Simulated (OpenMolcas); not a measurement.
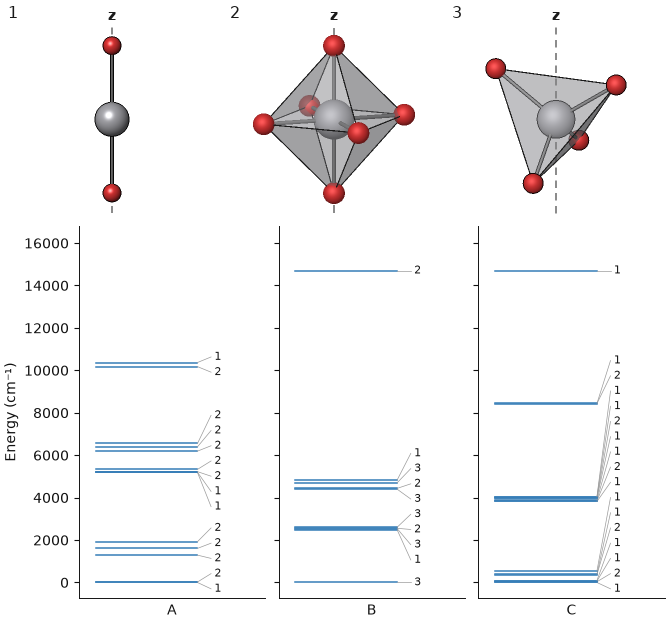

V³⁺ (3d²) among point charges in three arrangements (top) and its lowest levels in each (bottom, numbers are degeneracies). The calculation used state-averaged CASSCF, active space 2 electrons in the shell 3d, basis ANO-RCC-VDZP, DKH2 scalar Hamiltonian, spin-orbit coupling by RASSI with atomic mean-field integrals (OpenMolcas).

(1) 2 point charges of −3 e at 2.14 Å, arranged as: linear (D∞h)
(2) 6 point charges of −1.1 e at 1.85 Å, arranged as: tetragonal octahedron (D4h), axial distortion 1.01
(3) 4 point charges of −3 e at 2.04 Å, arranged as: tetrahedron (Td)

Q: Match the level schemes to the arrangements.

A: A is (1). The ground level is non-degenerate, 100 % from states of spin multiplicity 3. The next level lies at 22 cm⁻¹. B is (3). The ground level is T₂, 3-fold degenerate, 100 % from states of spin multiplicity 3. The next level lies at 2,480 cm⁻¹ (A₂). C is (2). The ground level is A₁, non-degenerate, 100 % from states of spin multiplicity 3. The next level lies at 36 cm⁻¹ (E).

Known limits: point charges lack covalency, field too small at true ligand charges.

Run times: 3 timed runs behind this took 4.8 to 6.1 s of wall time each, on one thread of Arm Neoverse V1. Launch command: `OMP_NUM_THREADS=1 MOLCAS_MEM=1689 MOLCAS_PROJECT=a pymolcas a.inp > a.log`. The hosts were shared with other jobs.
